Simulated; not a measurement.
# C2H5BO: reading failed and doubtful runs

3 inputs were typed for C2H5BO. Each is run as it stands; the log then has to tell whether the result can be used.

Program: an electronic-structure code, Gaussian basis. Level of theory: the settings change from run to run. These are calculated values, not measurements.

### Step 1. The relaxed structure

The structure was relaxed beforehand with PBE0-D4 in a triple-zeta def2 set.

9 atoms, charge 0, spin multiplicity 1.

Atoms are counted from 1 here; the program's logs count them from 0.

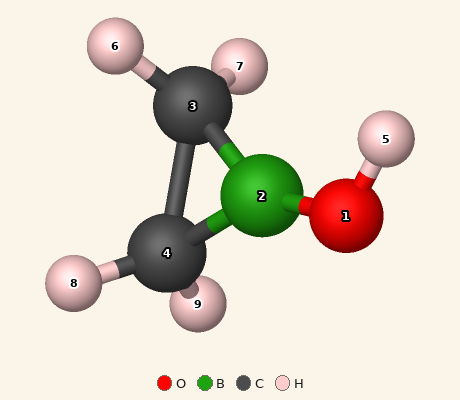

The structure; oxygen red, boron green, carbon dark grey, hydrogen pink; atoms are numbered from 1 in the order of the file.

### Step 2. Input 1

in.yaml reads:

```yaml
crystal:
  periodic: [false, false, false]
  atoms:
    - {symbol: O, position_ang: [-1.141420, 0.848522, -1.439438]}
    - {symbol: B, position_ang: [-0.413573, 0.252821, -0.483974]}
    - {symbol: C, position_ang: [0.844203, 0.180603, 0.370895]}
    - {symbol: C, position_ang: [-0.312553, -0.877309, 0.519837]}
    - {symbol: H, position_ang: [-0.708722, 1.623107, -1.810620]}
    - {symbol: H, position_ang: [1.781887, -0.186211, -0.037655]}
    - {symbol: H, position_ang: [0.992444, 0.852686, 1.211752]}
    - {symbol: H, position_ang: [-0.081924, -1.889919, 0.201294]}
    - {symbol: H, position_ang: [-0.871841, -0.850599, 1.450708]}
basis:
  gaussian: {orbitals: aug-cc-pVDZ}
magnetization: {spin_polarized: true, initial_magnetization: 8}
hamiltonian: {xc: {name: wB97X-V}}
scf: {lower_state_search: full}
```

Launch:

```sh
> dft run in.yaml --threads 2 --pin off --events-out ev --progress --plain --max-ram 4352MiB
```

Standard output, cut to the lines that bear on the results:

```text
Functional definition: wB97X-V
  name "wB97X-V"
  cite "Mardirossian & Head-Gordon, Phys. Chem. Chem. Phys. 16, 9904 (2014) doi:10.1039/C3CP54374A"
  cite "Becke, J. Chem. Phys. 107, 8554 (1997) doi:10.1063/1.475007"
  cite "Vydrov & Van Voorhis, J. Chem. Phys. 133, 244103 (2010) doi:10.1063/1.3521275"
[...]
      + integral(e_c_pw_opposite_spin*poly(b97_u_opposite, cos0, cos1)) + vv10(b, c)
1150 factors; their error is unknown
594 factors; integrals over basis functions are off by at most 3.3e-6 eV
[...]
mean field -4845.59771290 eV, -178.0724314850 hartree, gradient 9.8e-6 eV, S^2 20.006464; 14 other end points of the search recorded, 0 dependent functions left out
reference -4845.59771636 eV, -178.0724316121 hartree; 19, 11 occupied and 118, 126 virtual orbitals, 1150 factors
Total energy: -4845.59771636 eV, -178.0724316121 hartree
```

It took 76 s on 2 threads of AMD EPYC 9B45, shared host; peak memory 0.67 GiB.

Diagnosis: It ended without an error, which proves nothing about the input. The spin is set far too high for this molecule. It asks for 8 unpaired electrons; the ground state has 0. Its energy belongs to an excited spin state, not the ground state. Fix: set initial_magnetization back to that of the ground state.

### Step 3. Input 2

in.yaml reads:

```yaml
crystal:
  periodic: [false, false, false]
  atoms:
    - {symbol: O, position_ang: [-1.141420, 0.848522, -1.439438]}
    - {symbol: B, position_ang: [-0.413573, 0.252821, -0.483974]}
    - {symbol: C, position_ang: [0.844203, 0.180603, 0.370895]}
    - {symbol: C, position_ang: [-0.312553, -0.877309, 0.519837]}
    - {symbol: H, position_ang: [-0.708722, 1.623107, -1.810620]}
    - {symbol: H, position_ang: [1.781887, -0.186211, -0.037655]}
    - {symbol: H, position_ang: [0.992444, 0.852686, 1.211752]}
    - {symbol: H, position_ang: [-0.081924, -1.889919, 0.201294]}
    - {symbol: H, position_ang: [-0.871841, -0.850599, 1.450708]}
basis:
  gaussian: {orbitals: cc-pVTZ-DK}
total_charge: -1
magnetization: {spin_polarized: true, initial_magnetization: 1}
hamiltonian: {xc: {name: HF}}
correlation: {method: mp2, frozen_orbitals: {O: 0}}
output: {forces: true}
```

Launched as before.

Standard output:

```text
Functional definition: HF
  name "HF"
  cite "Fock, Z. Phys. 61, 126 (1930) doi:10.1007/BF01340294"
  parent pbe
  exchange = exact_x
  correlation = 0
Error: "frozen_orbitals" has no count for B
```

Wall time 0.05 s (2 threads of AMD EPYC 9B45, shared host).

Diagnosis: Refused before any calculation. Frozen orbitals are typed for one element alone, and the program wants a count for each. It also asks for charge -1 and multiplicity 2, another species or state than the molecule above. To mend it, leave frozen_orbitals out, or give every element a count that its core really has, and set charge and spin to those of the species named.

### Step 4. Input 3

in.yaml reads:

```yaml
crystal:
  periodic: [false, false, false]
  atoms:
    - {symbol: O, position_ang: [-2.156973, 1.603475, -2.720145]}
    - {symbol: B, position_ang: [-0.781540, 0.477762, -0.914579]}
    - {symbol: C, position_ang: [1.595313, 0.341290, 0.700891]}
    - {symbol: C, position_ang: [-0.590640, -1.657875, 0.982350]}
    - {symbol: H, position_ang: [-1.339290, 3.067228, -3.421577]}
    - {symbol: H, position_ang: [3.367280, -0.351889, -0.071157]}
    - {symbol: H, position_ang: [1.875448, 1.611344, 2.289881]}
    - {symbol: H, position_ang: [-0.154814, -3.571430, 0.380390]}
    - {symbol: H, position_ang: [-1.647542, -1.607399, 2.741442]}
basis:
  gaussian: {orbitals: "6-31++G**"}
total_charge: 1
magnetization: {spin_polarized: true, initial_magnetization: 1}
hamiltonian: {xc: {name: r2SCANh}, dispersion: d3bj}
output: {forces: true}
```

Launched as before.

Standard output, cut to the lines that bear on the results:

```text
Warning: the engine holds no damping parameters fitted to this dispersion correction and functional, so the run takes those fitted to r2scanh beside the three-body term, which d3bj leaves out (hamiltonian.dispersion, under Limitations)
Functional definition: r2SCANh
  name "r2SCANh"
  cite "Bursch, Neugebauer, Ehlert & Grimme, J. Chem. Phys. 156, 134105 (2022) doi:10.1063/5.0086040"
  cite "Furness, Kaplan, Ning, Perdew & Sun, J. Phys. Chem. Lett. 11, 8208 (2020) doi:10.1021/acs.jpclett.0c02405"
  cite "Furness, Kaplan, Ning, Perdew & Sun, J. Phys. Chem. Lett. 11, 9248 (2020) doi:10.1021/acs.jpclett.0c03077"
  parent r2scan
[...]
937 factors; integrals over basis functions are off by at most 7.0e-4 eV
[...]
mean field -4835.85012011 eV, -177.7142140571 hartree, gradient 4.0e-6 eV, S^2 3.440618; 12 other end points of the search recorded, 0 dependent functions left out
[...]
reference -4835.85016194 eV, -177.7142155944 hartree; 15, 14 occupied and 91, 92 virtual orbitals, 937 factors
Total energy: -4835.90489418 eV, -177.7162269669 hartree
Atom 0 at    -2.156973     1.603475    -2.720145 Å, force     1.606300     1.924306    -0.586444 eV/Å
Atom 1 at    -0.781540     0.477762    -0.914579 Å, force     0.413983    -0.158101     0.393096 eV/Å
Atom 2 at     1.595313     0.341290     0.700891 Å, force     0.852928     0.364339     0.236011 eV/Å
Atom 3 at    -0.590640    -1.657875     0.982350 Å, force    -0.416671    -1.242946     0.770376 eV/Å
Atom 4 at    -1.339290     3.067228    -3.421577 Å, force    -1.226579    -2.131817     0.999014 eV/Å
Atom 5 at     3.367280    -0.351889    -0.071157 Å, force    -1.670415     0.663424     0.767145 eV/Å
Atom 6 at     1.875448     1.611344     2.289881 Å, force    -0.235286    -1.225193    -1.504189 eV/Å
Atom 7 at    -0.154814    -3.571430     0.380390 Å, force    -0.434165     1.918803     0.683633 eV/Å
Atom 8 at    -1.647542    -1.607399     2.741442 Å, force     1.109906    -0.112815    -1.758642 eV/Å
Dipole moment:     0.173495     0.270981    -0.115879 e Å
```

It took 29 s on 2 threads of AMD EPYC 9B45, shared host.

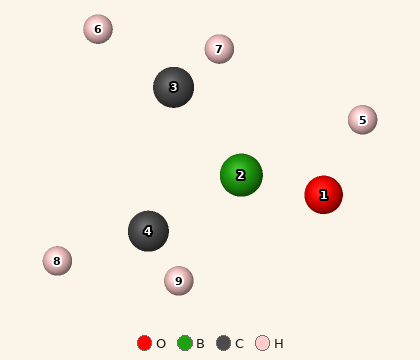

The geometry of this input.

What is wrong: It ended without an error, which proves nothing about the input. The coordinates are in bohr but typed as ångström. The shortest distance is 1.82 Å (O1–H5), against 0.96 Å in the relaxed molecule. It also asks for charge 1 and multiplicity 2, another species or state than the molecule above. Its energy is no property of the relaxed molecule. To mend it, take the coordinates from the file in ångström, and set charge and spin to those of the species named.

### Step 5. How the tries ended

```csv
input,level,ended,cause,time
1,wB97X-V/aug-cc-pVDZ,converged,the spin is set far too high for this molecule,76 s
2,MP2/cc-pVTZ-DK,refused,"frozen orbitals are typed for one element alone, and the program wants a count for each",0.05 s
3,r2SCANh/6-31++G**,converged,the coordinates are in bohr but typed as ångström,29 s
```

2 converged, 1 refused. A refusal costs next to no computing time. The dangerous case is the input that converges on a wrong geometry, charge, spin, basis or grid: often only a look at the input shows it.
